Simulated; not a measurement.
**C2H6S2Sn: a spread of methods and bases**

How do the results and run time of C2H6S2Sn respond when the settings are drawn wide?

The runs use an electronic-structure code, Gaussian basis; the settings change from run to run.

## Step 1: The geometry

An earlier PBE0-D4 in a triple-zeta def2 set relaxation fixed the geometry. Sn takes a core potential in def2 sets; no spin-orbit term is included.

SMILES `C[S][Sn][S]C`, 11 atoms, charge 0, spin multiplicity 1.

Atoms are counted from 1 here; the program's logs count them from 0.

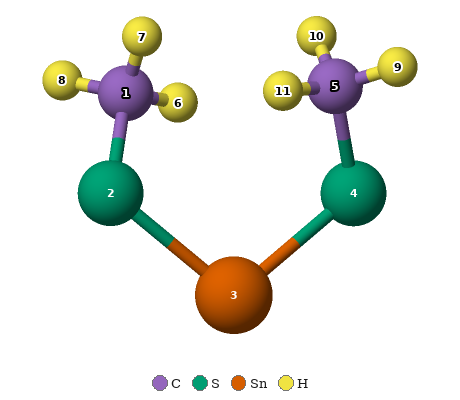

The geometry (carbon purple, sulfur teal, tin orange, hydrogen yellow); atoms are numbered from 1 in the order of the file.

As a file:

```mol
C2H6S2Sn
  3D, bonds by distance, orders not assigned

 11 10  0  0  0  0  0  0  0  0999 V2000
   -1.1248   -1.1244    0.4871 C   0  0
    0.4157   -2.0084    0.8641 S   0  0
    2.0639   -1.5151   -0.8555 Sn  0  0
    1.3724    0.6949   -1.6003 S   0  0
    0.5389    1.5527   -0.2342 C   0  0
   -1.1103   -0.7151   -0.5219 H   0  0
   -1.2884   -0.3218    1.2052 H   0  0
   -1.9379   -1.8456    0.5684 H   0  0
    0.9809    2.5462   -0.1607 H   0  0
   -0.5261    1.6518   -0.4406 H   0  0
    0.6813    1.0279    0.7092 H   0  0
  1  2  8  0
  2  3  8  0
  3  4  8  0
  4  5  8  0
  1  6  8  0
  1  7  8  0
  1  8  8  0
  5  9  8  0
  5 10  8  0
  5 11  8  0
M  END
```

## Step 2: wB97/x2c-TZVPPall

Set apart from the defaults: multiplicity 3, restricted open-shell orbitals, relativity set to scalar.

Contents of in.yaml:

```yaml
crystal:
  periodic: [false, false, false]
  atoms:
    - {symbol: C, position_ang: [-1.124850, -1.124421, 0.487075]}
    - {symbol: S, position_ang: [0.415681, -2.008443, 0.864061]}
    - {symbol: Sn, position_ang: [2.063918, -1.515120, -0.855522]}
    - {symbol: S, position_ang: [1.372443, 0.694889, -1.600305]}
    - {symbol: C, position_ang: [0.538885, 1.552704, -0.234223]}
    - {symbol: H, position_ang: [-1.110342, -0.715087, -0.521868]}
    - {symbol: H, position_ang: [-1.288449, -0.321831, 1.205164]}
    - {symbol: H, position_ang: [-1.937874, -1.845646, 0.568407]}
    - {symbol: H, position_ang: [0.980858, 2.546201, -0.160668]}
    - {symbol: H, position_ang: [-0.526085, 1.651778, -0.440596]}
    - {symbol: H, position_ang: [0.681312, 1.027877, 0.709174]}
basis:
  gaussian: {orbitals: x2c-TZVPPall}
magnetization: {spin_polarized: false, initial_magnetization: 2}
hamiltonian: {xc: {name: wB97}, pseudopotentials: {relativity: scalar}}
output: {forces: true}
```

Launch:

```console
$ dft run in.yaml --threads 2 --pin off --events-out ev --progress --plain --max-ram 32768MiB --backend cuda --devices 0, --max-vram 18GiB
```

What it wrote:

```text
Functional definition: wB97
  name "wB97"
  cite "Chai & Head-Gordon, J. Chem. Phys. 128, 084106 (2008) doi:10.1063/1.2834918"
  cite "Becke, J. Chem. Phys. 107, 8554 (1997) doi:10.1063/1.475007"
  parameter omega = 0.4/bohr
  parameter cx1 = 1.13116
  parameter cx2 = -2.74915
  parameter cx3 = 12.0900
  parameter cx4 = -5.71642
  parameter css1 = -2.55352
  parameter css2 = 11.8926
  parameter css3 = -26.9452
  parameter css4 = 17.0927
  parameter cos1 = 3.99051
  parameter cos2 = -17.0066
  parameter cos3 = 1.07292
  parameter cos4 = 8.88211
  # The coefficients of nought are those of the uniform gas.
  exchange = spin_sum(e_x_unif_sr(omega)*poly(b97_u_x, 1, cx1, cx2, cx3, cx4)) + exact_x_lr(omega)
  correlation = spin_sum(e_c_pw_same_spin*poly(b97_u_same, 1, css1, css2, css3, css4))
      + integral(e_c_pw_opposite_spin*poly(b97_u_opposite, 1, cos1, cos2, cos3, cos4))
1866 factors; their error is unknown
489 factors; integrals over basis functions are off by at most 2.1e-5 eV
mean field evaluation 1: about -191989.6754 eV, gradient 3.4e1 eV
mean field evaluation 2: about -191990.3685 eV, gradient 3.4e1 eV
mean field evaluation 4: about -191993.6447 eV, gradient 1.8e0 eV
mean field evaluation 8: about -191993.6766 eV, gradient 1.1e-1 eV
mean field evaluation 16: about -191993.6274 eV, gradient 2.5e-3 eV
mean field evaluation 32: about -191993.0578 eV, gradient 4.1e0 eV
mean field -191993.62744031 eV, -7055.6356704765 hartree, gradient 1.5e-5 eV, S^2 2.000000; 6 other end points of the search recorded, 0 dependent functions left out
the calculation of the forces begins
reference -191993.62743227 eV, -7055.6356701813 hartree; 51, 49 occupied and 239, 241 virtual orbitals, 1866 factors
Total energy: -191993.62743227 eV, -7055.6356701813 hartree
Relativity: scalar
Atom 0 at    -1.124850    -1.124421     0.487075 Å, force     0.088323    -0.475779    -0.300445 eV/Å
Atom 1 at     0.415681    -2.008443     0.864061 Å, force     0.000017    -0.113816     0.462488 eV/Å
Atom 2 at     2.063918    -1.515120    -0.855522 Å, force    -0.607621     0.445764     0.253189 eV/Å
Atom 3 at     1.372443     0.694889    -1.600305 Å, force    -0.127568     0.207485    -0.409453 eV/Å
Atom 4 at     0.538885     1.552704    -0.234223 Å, force     0.569041    -0.006528     0.026666 eV/Å
Atom 5 at    -1.110342    -0.715087    -0.521868 Å, force    -0.027054     0.033213    -0.039083 eV/Å
Atom 6 at    -1.288449    -0.321831     1.205164 Å, force     0.167143     0.013584     0.026407 eV/Å
Atom 7 at    -1.937874    -1.845646     0.568407 Å, force    -0.036751     0.048101    -0.066463 eV/Å
Atom 8 at     0.980858     2.546201    -0.160668 Å, force    -0.015078    -0.010075     0.087999 eV/Å
Atom 9 at    -0.526085     1.651778    -0.440596 Å, force     0.003576    -0.138904    -0.097539 eV/Å
Atom 10 at     0.681312     1.027877     0.709174 Å, force    -0.014029    -0.003046     0.056235 eV/Å
Dipole moment:    -0.235130     0.172504     0.097949 e Å
```

It took 21 s on 1 × H100 (card shared with other runs) with 2 threads of AMD EPYC 7R13, shared host; peak host memory 1 GiB.

Largest force 0.795 eV/Å, dipole 1.48 D.

## Step 3: wB97/x2c-TZVPPall

Options: charge -1, multiplicity 2, finite nuclei, the search for lower states set to off.

Edit in.yaml of step 2 so:

```diff
@@ -15,5 +15,6 @@
 basis:
-  gaussian: {orbitals: x2c-TZVPPall}
-magnetization: {spin_polarized: false, initial_magnetization: 2}
-hamiltonian: {xc: {name: wB97}, pseudopotentials: {relativity: scalar}}
-output: {forces: true}
+  gaussian: {orbitals: x2c-TZVPPall, nuclear_model: gaussian}
+total_charge: -1
+magnetization: {spin_polarized: true, initial_magnetization: 1}
+hamiltonian: {xc: {name: wB97}}
+scf: {lower_state_search: off}
```

The command is unchanged.

What it wrote:

```text
Functional definition: wB97
  name "wB97"
  cite "Chai & Head-Gordon, J. Chem. Phys. 128, 084106 (2008) doi:10.1063/1.2834918"
  cite "Becke, J. Chem. Phys. 107, 8554 (1997) doi:10.1063/1.475007"
  parameter omega = 0.4/bohr
  parameter cx1 = 1.13116
  parameter cx2 = -2.74915
  parameter cx3 = 12.0900
  parameter cx4 = -5.71642
  parameter css1 = -2.55352
  parameter css2 = 11.8926
  parameter css3 = -26.9452
  parameter css4 = 17.0927
  parameter cos1 = 3.99051
  parameter cos2 = -17.0066
  parameter cos3 = 1.07292
  parameter cos4 = 8.88211
  # The coefficients of nought are those of the uniform gas.
  exchange = spin_sum(e_x_unif_sr(omega)*poly(b97_u_x, 1, cx1, cx2, cx3, cx4)) + exact_x_lr(omega)
  correlation = spin_sum(e_c_pw_same_spin*poly(b97_u_same, 1, css1, css2, css3, css4))
      + integral(e_c_pw_opposite_spin*poly(b97_u_opposite, 1, cos1, cos2, cos3, cos4))
these checks for a lower state are left out or cut short: stability, starts, cluster_reference, orbital_swaps, neighbouring_geometries, increment
1866 factors; their error is unknown
489 factors; integrals over basis functions are off by at most 2.1e-5 eV
mean field evaluation 1: about -191991.9259 eV, gradient 1.6e1 eV
mean field evaluation 2: about -191993.0153 eV, gradient 8.3e0 eV
mean field evaluation 4: about -191993.3084 eV, gradient 7.8e-1 eV
mean field evaluation 8: about -191993.3217 eV, gradient 7.2e-2 eV
mean field evaluation 16: about -191993.2723 eV, gradient 6.4e-4 eV
mean field -191993.27227510 eV, -7055.6226183959 hartree, gradient 5.2e-6 eV, S^2 0.755477; 0 other end points of the search recorded, 0 dependent functions left out
reference -191993.27226596 eV, -7055.6226180601 hartree; 51, 50 occupied and 239, 240 virtual orbitals, 1866 factors
Total energy: -191993.27226596 eV, -7055.6226180601 hartree
Relativity: scalar
Checks for a lower state left out: stability, starts, cluster_reference, orbital_swaps, neighbouring_geometries, increment
```

Wall time 13 s (1 × H100 (card shared with other runs) with 2 threads of AMD EPYC 7R13, shared host); peak host memory 0.89 GiB.

⟨S²⟩ 0.755.

## Step 4: wB97/ANO-RCC-VTZP

Set apart from the defaults: unrestricted orbitals.

Edit in.yaml of step 3 so:

```diff
@@ -15,6 +15,5 @@
 basis:
-  gaussian: {orbitals: x2c-TZVPPall, nuclear_model: gaussian}
-total_charge: -1
-magnetization: {spin_polarized: true, initial_magnetization: 1}
+  gaussian: {orbitals: ANO-RCC-VTZP}
+magnetization: {spin_polarized: true, initial_magnetization: 0}
 hamiltonian: {xc: {name: wB97}}
-scf: {lower_state_search: off}
+output: {forces: true}
```

The command is unchanged.

What it wrote:

```text
Functional definition: wB97
  name "wB97"
  cite "Chai & Head-Gordon, J. Chem. Phys. 128, 084106 (2008) doi:10.1063/1.2834918"
  cite "Becke, J. Chem. Phys. 107, 8554 (1997) doi:10.1063/1.475007"
  parameter omega = 0.4/bohr
  parameter cx1 = 1.13116
  parameter cx2 = -2.74915
  parameter cx3 = 12.0900
  parameter cx4 = -5.71642
  parameter css1 = -2.55352
  parameter css2 = 11.8926
  parameter css3 = -26.9452
  parameter css4 = 17.0927
  parameter cos1 = 3.99051
  parameter cos2 = -17.0066
  parameter cos3 = 1.07292
  parameter cos4 = 8.88211
  # The coefficients of nought are those of the uniform gas.
  exchange = spin_sum(e_x_unif_sr(omega)*poly(b97_u_x, 1, cx1, cx2, cx3, cx4)) + exact_x_lr(omega)
  correlation = spin_sum(e_c_pw_same_spin*poly(b97_u_same, 1, css1, css2, css3, css4))
      + integral(e_c_pw_opposite_spin*poly(b97_u_opposite, 1, cos1, cos2, cos3, cos4))
2082 factors; their error is unknown
673 factors; integrals over basis functions are off by at most 2.8e-5 eV
mean field evaluation 1: about -191989.9903 eV, gradient 2.5e1 eV
mean field evaluation 2: about -191991.6434 eV, gradient 1.9e1 eV
mean field evaluation 4: about -191993.4518 eV, gradient 1.1e0 eV
mean field evaluation 8: about -191993.3718 eV, gradient 1.8e-1 eV
mean field evaluation 16: about -191993.3720 eV, gradient 2.1e-4 eV
mean field -191993.37203265 eV, -7055.6262844181 hartree, gradient 6.7e-5 eV, S^2 0.000000; 0 other end points of the search recorded, 0 dependent functions left out
the calculation of the forces begins
reference -191993.37201156 eV, -7055.6262836431 hartree; 50, 50 occupied and 230, 230 virtual orbitals, 2082 factors
Total energy: -191993.37201156 eV, -7055.6262836431 hartree
Relativity: scalar
Atom 0 at    -1.124850    -1.124421     0.487075 Å, force     0.088785    -0.066948     0.029874 eV/Å
Atom 1 at     0.415681    -2.008443     0.864061 Å, force     0.102826     0.092042    -0.180853 eV/Å
Atom 2 at     2.063918    -1.515120    -0.855522 Å, force    -0.221441     0.162442     0.092270 eV/Å
Atom 3 at     1.372443     0.694889    -1.600305 Å, force     0.026447    -0.186822     0.126969 eV/Å
Atom 4 at     0.538885     1.552704    -0.234223 Å, force     0.057794    -0.040678    -0.090941 eV/Å
Atom 5 at    -1.110342    -0.715087    -0.521868 Å, force    -0.017268     0.019667    -0.009490 eV/Å
Atom 6 at    -1.288449    -0.321831     1.205164 Å, force     0.003035     0.010731    -0.005017 eV/Å
Atom 7 at    -1.937874    -1.845646     0.568407 Å, force     0.001117     0.029316    -0.010412 eV/Å
Atom 8 at     0.980858     2.546201    -0.160668 Å, force    -0.019849    -0.015541     0.018141 eV/Å
Atom 9 at    -0.526085     1.651778    -0.440596 Å, force    -0.006298    -0.008400     0.006413 eV/Å
Atom 10 at     0.681312     1.027877     0.709174 Å, force    -0.015148     0.004190     0.023048 eV/Å
Dipole moment:    -0.128780     0.094480     0.053644 e Å
```

Run time: 22 s. Hardware: 1 × H100 (card shared with other runs) with 2 threads of AMD EPYC 7R13, shared host; peak host memory 1.4 GiB.

Largest force 0.290 eV/Å, dipole 0.81 D, ⟨S²⟩ 0.000.

## Step 5: r2SCAN0/def2-TZVPD

This run has atoms shaken by 0.08 Å.

Contents of in.yaml:

```yaml
crystal:
  periodic: [false, false, false]
  atoms:
    - {symbol: C, position_ang: [-1.086635, -1.079715, 0.407543]}
    - {symbol: S, position_ang: [0.466086, -2.025803, 0.865226]}
    - {symbol: Sn, position_ang: [2.045222, -1.545347, -0.642373]}
    - {symbol: S, position_ang: [1.439318, 0.722268, -1.614551]}
    - {symbol: C, position_ang: [0.541269, 1.592304, -0.261780]}
    - {symbol: H, position_ang: [-1.141269, -0.762994, -0.473925]}
    - {symbol: H, position_ang: [-1.199965, -0.294072, 1.117280]}
    - {symbol: H, position_ang: [-1.881279, -2.010621, 0.574012]}
    - {symbol: H, position_ang: [0.888017, 2.487417, -0.146866]}
    - {symbol: H, position_ang: [-0.607474, 1.529106, -0.375435]}
    - {symbol: H, position_ang: [0.678341, 0.988917, 0.504232]}
basis:
  gaussian: {orbitals: def2-TZVPD}
hamiltonian: {xc: {name: r2SCAN0}}
```

Launched as before.

What it wrote:

```text
Functional definition: r2SCAN0
  name "r2SCAN0"
  cite "Bursch, Neugebauer, Ehlert & Grimme, J. Chem. Phys. 156, 134105 (2022) doi:10.1063/5.0086040"
  cite "Furness, Kaplan, Ning, Perdew & Sun, J. Phys. Chem. Lett. 11, 8208 (2020) doi:10.1021/acs.jpclett.0c02405"
  cite "Furness, Kaplan, Ning, Perdew & Sun, J. Phys. Chem. Lett. 11, 9248 (2020) doi:10.1021/acs.jpclett.0c03077"
  parent r2scan
  parameter a = 0.25
  parameter k0 = 0.174
  parameter k1 = 0.065
  parameter a1 = 4.9479
  exchange = (1 - a)*r2scan_x(k0 = k0, k1 = k1, a1 = a1) + a*exact_x
  correlation = r2scan_c
1772 factors; their error is unknown
mean field evaluation 1: about -29665.0750 eV, gradient 6.0e1 eV
mean field evaluation 2: about -29658.1022 eV, gradient 7.4e1 eV
mean field evaluation 4: about -29673.4803 eV, gradient 4.6e0 eV
mean field evaluation 8: about -29673.5339 eV, gradient 3.1e-1 eV
mean field evaluation 16: about -29673.6463 eV, gradient 3.3e-4 eV
mean field -29673.64632871 eV, -1090.4863890601 hartree, gradient 1.4e-5 eV, S^2 0.000000; 0 other end points of the search recorded, 0 dependent functions left out
reference -29673.64634782 eV, -1090.4863897624 hartree; 36, 36 occupied and 240, 240 virtual orbitals, 1772 factors
Total energy: -29673.64634782 eV, -1090.4863897624 hartree
```

It took 7.1 s on 1 × H100 (card shared with other runs) with 2 threads of AMD EPYC 7R13, shared host; peak host memory 0.84 GiB.

## Step 6: r2SCAN0/def2-SVP

Contents of in.yaml:

```yaml
crystal:
  periodic: [false, false, false]
  atoms:
    - {symbol: C, position_ang: [-1.124850, -1.124421, 0.487075]}
    - {symbol: S, position_ang: [0.415681, -2.008443, 0.864061]}
    - {symbol: Sn, position_ang: [2.063918, -1.515120, -0.855522]}
    - {symbol: S, position_ang: [1.372443, 0.694889, -1.600305]}
    - {symbol: C, position_ang: [0.538885, 1.552704, -0.234223]}
    - {symbol: H, position_ang: [-1.110342, -0.715087, -0.521868]}
    - {symbol: H, position_ang: [-1.288449, -0.321831, 1.205164]}
    - {symbol: H, position_ang: [-1.937874, -1.845646, 0.568407]}
    - {symbol: H, position_ang: [0.980858, 2.546201, -0.160668]}
    - {symbol: H, position_ang: [-0.526085, 1.651778, -0.440596]}
    - {symbol: H, position_ang: [0.681312, 1.027877, 0.709174]}
basis:
  gaussian: {orbitals: def2-SVP}
hamiltonian: {xc: {name: r2SCAN0}}
```

Launch:

```console
$ dft run in.yaml --threads 2 --pin off --events-out ev --progress --plain --max-ram 32768MiB --backend cpu
```

What it wrote:

```text
Functional definition: r2SCAN0
  name "r2SCAN0"
  cite "Bursch, Neugebauer, Ehlert & Grimme, J. Chem. Phys. 156, 134105 (2022) doi:10.1063/5.0086040"
  cite "Furness, Kaplan, Ning, Perdew & Sun, J. Phys. Chem. Lett. 11, 8208 (2020) doi:10.1021/acs.jpclett.0c02405"
  cite "Furness, Kaplan, Ning, Perdew & Sun, J. Phys. Chem. Lett. 11, 9248 (2020) doi:10.1021/acs.jpclett.0c03077"
  parent r2scan
  parameter a = 0.25
  parameter k0 = 0.174
  parameter k1 = 0.065
  parameter a1 = 4.9479
  exchange = (1 - a)*r2scan_x(k0 = k0, k1 = k1, a1 = a1) + a*exact_x
  correlation = r2scan_c
1264 factors; integrals over basis functions are off by at most 1.3e-3 eV
mean field evaluation 1: about -29660.2242 eV, gradient 4.4e1 eV
mean field evaluation 2: about -29656.5304 eV, gradient 5.4e1 eV
mean field evaluation 4: about -29665.2612 eV, gradient 2.3e0 eV
mean field evaluation 8: about -29665.4577 eV, gradient 8.6e-2 eV
mean field evaluation 16: about -29665.4578 eV, gradient 4.7e-5 eV
mean field -29665.45775081 eV, -1090.1854643727 hartree, gradient 4.7e-5 eV, S^2 0.000000; 0 other end points of the search recorded, 0 dependent functions left out
reference -29665.45775906 eV, -1090.1854646760 hartree; 36, 36 occupied and 84, 84 virtual orbitals, 1264 factors
Total energy: -29665.45775906 eV, -1090.1854646760 hartree
```

Run time: 6 s. Hardware: 2 threads of AMD EPYC 7R13, shared host; peak memory 0.32 GiB.

## Step 7: r2SCAN0/def2-mTZVP

Options: charge +1, multiplicity 2, D3(BJ) dispersion.

Edit in.yaml of step 6 so:

```diff
@@ -15,3 +15,5 @@
 basis:
-  gaussian: {orbitals: def2-SVP}
-hamiltonian: {xc: {name: r2SCAN0}}
+  gaussian: {orbitals: def2-mTZVP}
+total_charge: 1
+magnetization: {spin_polarized: true, initial_magnetization: 1}
+hamiltonian: {xc: {name: r2SCAN0}, dispersion: d3bj}
```

Launched as before.

What it wrote:

```text
Warning: the engine holds no damping parameters fitted to this dispersion correction and functional, so the run takes those fitted to r2scan0 beside the three-body term, which d3bj leaves out (hamiltonian.dispersion, under Limitations)
Functional definition: r2SCAN0
  name "r2SCAN0"
  cite "Bursch, Neugebauer, Ehlert & Grimme, J. Chem. Phys. 156, 134105 (2022) doi:10.1063/5.0086040"
  cite "Furness, Kaplan, Ning, Perdew & Sun, J. Phys. Chem. Lett. 11, 8208 (2020) doi:10.1021/acs.jpclett.0c02405"
  cite "Furness, Kaplan, Ning, Perdew & Sun, J. Phys. Chem. Lett. 11, 9248 (2020) doi:10.1021/acs.jpclett.0c03077"
  parent r2scan
  parameter a = 0.25
  parameter k0 = 0.174
  parameter k1 = 0.065
  parameter a1 = 4.9479
  exchange = (1 - a)*r2scan_x(k0 = k0, k1 = k1, a1 = a1) + a*exact_x
  correlation = r2scan_c
1382 factors; integrals over basis functions are off by at most 1.1e-3 eV
mean field evaluation 1: about -29651.4065 eV, gradient 5.3e1 eV
mean field evaluation 2: about -29605.9368 eV, gradient 9.4e1 eV
mean field evaluation 4: about -29665.5497 eV, gradient 1.1e1 eV
mean field evaluation 8: about -29666.3417 eV, gradient 5.3e-1 eV
mean field evaluation 16: about -29666.3730 eV, gradient 1.4e-2 eV
mean field evaluation 32: about -29666.3730 eV, gradient 1.4e-5 eV
mean field -29666.37303963 eV, -1090.2191006164 hartree, gradient 1.4e-5 eV, S^2 0.791800; 6 other end points of the search recorded, 0 dependent functions left out
reference -29666.37305273 eV, -1090.2191010981 hartree; 36, 35 occupied and 100, 101 virtual orbitals, 1382 factors
Total energy: -29666.50200172 eV, -1090.2238398861 hartree
```

It took 25 s on 2 threads of AMD EPYC 7R13, shared host; peak memory 0.64 GiB.

⟨S²⟩ 0.792.

## Step 8: RPA/def2-SVP

Set apart from the defaults: coordinates scaled by 0.96, high accuracy, the search for lower states set to light.

Contents of in.yaml:

```yaml
crystal:
  periodic: [false, false, false]
  atoms:
    - {symbol: C, position_ang: [-1.079856, -1.079445, 0.467592]}
    - {symbol: S, position_ang: [0.399054, -1.928106, 0.829499]}
    - {symbol: Sn, position_ang: [1.981362, -1.454515, -0.821301]}
    - {symbol: S, position_ang: [1.317545, 0.667093, -1.536293]}
    - {symbol: C, position_ang: [0.517330, 1.490596, -0.224855]}
    - {symbol: H, position_ang: [-1.065929, -0.686483, -0.500993]}
    - {symbol: H, position_ang: [-1.236911, -0.308958, 1.156957]}
    - {symbol: H, position_ang: [-1.860359, -1.771820, 0.545671]}
    - {symbol: H, position_ang: [0.941624, 2.444353, -0.154242]}
    - {symbol: H, position_ang: [-0.505041, 1.585707, -0.422972]}
    - {symbol: H, position_ang: [0.654060, 0.986762, 0.680807]}
basis:
  gaussian: {orbitals: def2-SVP}
hamiltonian: {xc: {name: r2SCAN}}
correlation: {method: rpa}
accuracy: high
scf: {lower_state_search: light}
```

The command is unchanged.

What it wrote:

```text
Functional definition: r2SCAN
  name "r2SCAN"
  cite "Furness, Kaplan, Ning, Perdew & Sun, J. Phys. Chem. Lett. 11, 8208 (2020) doi:10.1021/acs.jpclett.0c02405"
  cite "Furness, Kaplan, Ning, Perdew & Sun, J. Phys. Chem. Lett. 11, 9248 (2020) doi:10.1021/acs.jpclett.0c03077"
  parent r2scan
  parameter k0 = 0.174
  parameter k1 = 0.065
  parameter a1 = 4.9479
  exchange = r2scan_x(k0 = k0, k1 = k1, a1 = a1)
  correlation = r2scan_c
2896 factors; integrals over basis functions are off by at most 1.5e-8 eV
mean field evaluation 1: about -29656.9759 eV, gradient 6.0e1 eV
mean field evaluation 2: about -29656.9717 eV, gradient 6.0e1 eV
mean field evaluation 4: about -29664.8156 eV, gradient 1.7e1 eV
mean field evaluation 8: about -29665.9876 eV, gradient 2.7e-1 eV
mean field evaluation 16: about -29665.9873 eV, gradient 1.2e-4 eV
mean field -29665.98725612 eV, -1090.2049233341 hartree, gradient 5.4e-8 eV, S^2 0.000000; 0 other end points of the search recorded, 0 dependent functions left out
16 core orbitals not correlated: weight in the atoms' cores, before any rotation towards them, 1.000 or more for the frozen orbitals, at most 0.000 for the correlated occupied ones
reference -29587.40228847 eV, -1087.3169790398 hartree; 20, 20 occupied and 84, 84 virtual orbitals, 2896 factors
Total energy: -29615.63734383 eV, -1088.3545981859 hartree
```

Wall time 27 s (2 threads of AMD EPYC 7R13, shared host); peak memory 0.79 GiB.

(Part 1 of 2 ends here.)
